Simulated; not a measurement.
# Geometry relaxation, with input and output: HF

System: HF.
Method: RKS PBE0-D4/def2-TZVP.

Figures and captions count atoms from 1; the log counts them from 0 in places.

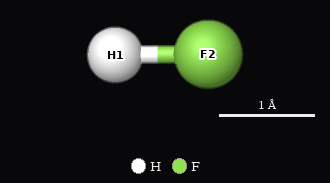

Fig. 1: The structure as given in the input (ball-and-stick view, seen on its broad side; atoms are numbered from 1 in the order of the input). Bond lengths as drawn: F–H 0.99 Å.

Input file
```yaml
crystal:
  periodic: [false, false, false]
  atoms:
    - {symbol: H, position_ang: [-0.712070, 1.131710, 0.450445]}
    - {symbol: F, position_ang: [-1.613557, 0.997156, 0.833781]}
basis:
  gaussian: {orbitals: def2-TZVP}
hamiltonian: {xc: pbe0, dispersion: d4}
relax: {f_tol: 0.005, max_steps: 200}
```

Hardware: 2 threads of Intel Xeon, 11 GiB of memory available, shared host.

Command:
```bash
dft run in.yaml --threads 2 --pin off --events-out ev --progress --plain --max-ram 4352MiB
```

What the program printed
```
Functional definition: PBE0
  name "PBE0"
  cite "Adamo & Barone, J. Chem. Phys. 110, 6158 (1999) doi:10.1063/1.478522"
  cite "Perdew, Burke & Ernzerhof, Phys. Rev. Lett. 77, 3865 (1996) doi:10.1103/PhysRevLett.77.3865"
  parent pbe
  parameter a = 0.25
  parameter kappa = 0.804
  parameter beta = 0.06672455060314922
  exchange = (1 - a)*pbe_x(kappa = kappa, mu = beta*pi^2/3) + a*exact_x
  correlation = pbe_c(beta = beta)
200 factors; their error is unknown
mean field evaluation 1: about -2730.2697 eV, gradient 3.1e1 eV
mean field evaluation 2: about -2728.6907 eV, gradient 4.8e1 eV
mean field evaluation 4: about -2731.6671 eV, gradient 1.6e-1 eV
mean field evaluation 8: about -2731.6796 eV, gradient 1.6e-3 eV
mean field -2731.67958511 eV, -100.3873731540 hartree, gradient 6.9e-6 eV, S^2 0.000000; 0 other end points of the search recorded, 0 dependent functions left out
the calculation of the forces begins
reference -2731.67959436 eV, -100.3873734939 hartree; 5, 5 occupied and 32, 32 virtual orbitals, 200 factors
relax step   1: F+E_penalty+E_count = -2731.68112093 eV  Δ(F+E_penalty+E_count) = +0.000e0 eV  max|allowed force component| = 2.985e0 eV/Å  Δτ_max = 0.0000 Å  (21 SCF iters, accepted)
these checks for a lower state are left out or cut short: starts, cluster_reference, orbital_swaps, neighbouring_geometries, increment
200 factors; their error is unknown
mean field evaluation 16: about -2731.7935 eV, gradient 1.8e-1 eV
mean field -2731.79357026 eV, -100.3915620308 hartree, gradient 2.5e-5 eV, S^2 0.000000; 0 other end points of the search recorded, 0 dependent functions left out
the calculation of the forces begins
reference -2731.79357894 eV, -100.3915623497 hartree; 5, 5 occupied and 32, 32 virtual orbitals, 200 factors
relax step   2: F+E_penalty+E_count = -2731.79508902 eV  Δ(F+E_penalty+E_count) = -1.140e-1 eV  max|allowed force component| = 8.699e-1 eV/Å  Δτ_max = 0.0260 Å  (24 SCF iters, accepted)
these checks for a lower state are left out or cut short: starts, cluster_reference, orbital_swaps, neighbouring_geometries, increment
200 factors; their error is unknown
mean field -2731.80137256 eV, -100.3918487602 hartree, gradient 2.5e-5 eV, S^2 0.000000; 0 other end points of the search recorded, 0 dependent functions left out
the calculation of the forces begins
reference -2731.80138095 eV, -100.3918490685 hartree; 5, 5 occupied and 32, 32 virtual orbitals, 200 factors
relax step   3: F+E_penalty+E_count = -2731.80288478 eV  Δ(F+E_penalty+E_count) = -7.796e-3 eV  max|allowed force component| = 1.835e-1 eV/Å  Δτ_max = 0.0100 Å  (24 SCF iters, accepted)
these checks for a lower state are left out or cut short: starts, cluster_reference, orbital_swaps, neighbouring_geometries, increment
200 factors; their error is unknown
mean field evaluation 32: about -2731.8015 eV, gradient 1.9e-1 eV
mean field -2731.80157337 eV, -100.3918561398 hartree, gradient 2.5e-5 eV, S^2 0.000000; 0 other end points of the search recorded, 0 dependent functions left out
the calculation of the forces begins
reference -2731.80158184 eV, -100.3918564510 hartree; 5, 5 occupied and 32, 32 virtual orbitals, 200 factors
relax step   4: F+E_penalty+E_count = -2731.80308733 eV  Δ(F+E_penalty+E_count) = -2.026e-4 eV  max|allowed force component| = 1.122e-1 eV/Å  Δτ_max = 0.0027 Å  (25 SCF iters, accepted)
these checks for a lower state are left out or cut short: starts, cluster_reference, orbital_swaps, neighbouring_geometries, increment
200 factors; their error is unknown
mean field -2731.80169996 eV, -100.3918607918 hartree, gradient 2.5e-5 eV, S^2 0.000000; 0 other end points of the search recorded, 0 dependent functions left out
the calculation of the forces begins
reference -2731.80170840 eV, -100.3918611019 hartree; 5, 5 occupied and 32, 32 virtual orbitals, 200 factors
relax step   5: F+E_penalty+E_count = -2731.80321326 eV  Δ(F+E_penalty+E_count) = -1.259e-4 eV  max|allowed force component| = 6.128e-4 eV/Å  Δτ_max = 0.0010 Å  (25 SCF iters, accepted)
200 factors; their error is unknown
mean field evaluation 64: about -2731.8017 eV, gradient 6.9e-6 eV
```

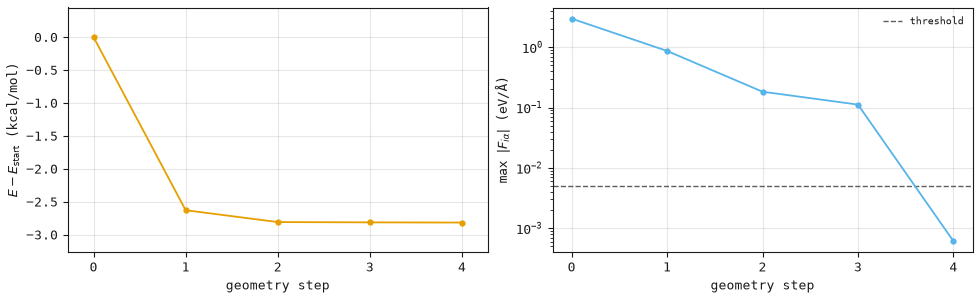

Fig. 2: Progress of the relaxation, step by step (the first geometry is step 0 here and step 1 in the log).

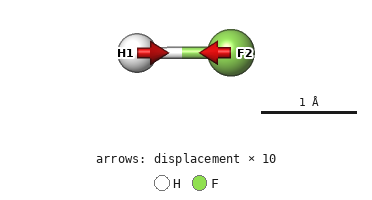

Fig. 3: The starting structure with the displacements as red arrows, magnified 10 times (ball-and-stick view, seen at a tilt). The two geometries are laid on each other by the best rigid fit. Over 4 geometry steps the energy falls by 2.82 kcal/mol. The largest force component goes from 3 to 0.00061 eV/Å. The largest moves after the best rigid fit, 0.034 Å, are those of H1 and F2. By element the largest moves are H 0.034 Å, F 0.034 Å. Among the contacts that change: H1–F2 0.989 → 0.920 Å. (Atoms are counted from 1 in the order of the input.)

```
mean field -2731.80169996 eV, -100.3918607918 hartree, gradient 2.5e-5 eV, S^2 0.000000; 1 other end points of the search recorded, 0 dependent functions left out
the calculation of the forces begins
reference -2731.80170840 eV, -100.3918611019 hartree; 5, 5 occupied and 32, 32 virtual orbitals, 200 factors
Total energy: -2731.80322169 eV, -100.3919167146 hartree
Atom 0 at    -0.743404     1.127033     0.463769 Å, force    -0.000613    -0.000091     0.000261 eV/Å
Atom 1 at    -1.582223     1.001833     0.820457 Å, force     0.000613     0.000091    -0.000261 eV/Å
Dipole moment:     0.365433     0.054544    -0.155392 e Å
```

Trajectory as extended XYZ (Å, eV, eV/Å), 5 frames, from step=1 to step=5
```
2
Properties=species:S:1:pos:R:3:forces:R:3 step=1 energy=-2731.68112
H    -0.7121    1.1317    0.4504   -2.9847  -0.4455   1.2692
F    -1.6136    0.9972    0.8338    2.9847   0.4455  -1.2692
2
Properties=species:S:1:pos:R:3:forces:R:3 step=2 energy=-2731.79509
H    -0.7358    1.1282    0.4605   -0.8699  -0.1298   0.3699
F    -1.5898    1.0007    0.8237    0.8699   0.1298  -0.3699
2
Properties=species:S:1:pos:R:3:forces:R:3 step=3 energy=-2731.80289
H    -0.7449    1.1268    0.4644    0.1835   0.0274  -0.0780
F    -1.5807    1.0021    0.8198   -0.1835  -0.0274   0.0780
2
Properties=species:S:1:pos:R:3:forces:R:3 step=4 energy=-2731.80309
H    -0.7425    1.1272    0.4634   -0.1122  -0.0167   0.0477
F    -1.5831    1.0017    0.8209    0.1122   0.0167  -0.0477
2
Properties=species:S:1:pos:R:3:forces:R:3 step=5 energy=-2731.80321
H    -0.7434    1.1270    0.4638   -0.0006  -0.0001   0.0003
F    -1.5822    1.0018    0.8205    0.0006   0.0001  -0.0003
```

Summary

| quantity | value |
| --- | --- |
| outcome | converged |
| total energy | −2731.8032 eV |
| mean-field energy | −2731.8017 eV |
| dispersion energy | −0.0015 eV |
| SCF solution under orbital rotations | stable |
| largest force (length of the vector) at the end | 0.001 eV/Å |
| dipole moment | 1.93 D |
| peak memory | 0.39 GiB |

The PBE0-D4/def2-TZVP relaxation behind this (2 atoms in its input) needed 0.5 s of wall time on 2 threads of Intel Xeon 6975P-C. The machine was shared, so the time is rough. The program was a development build.
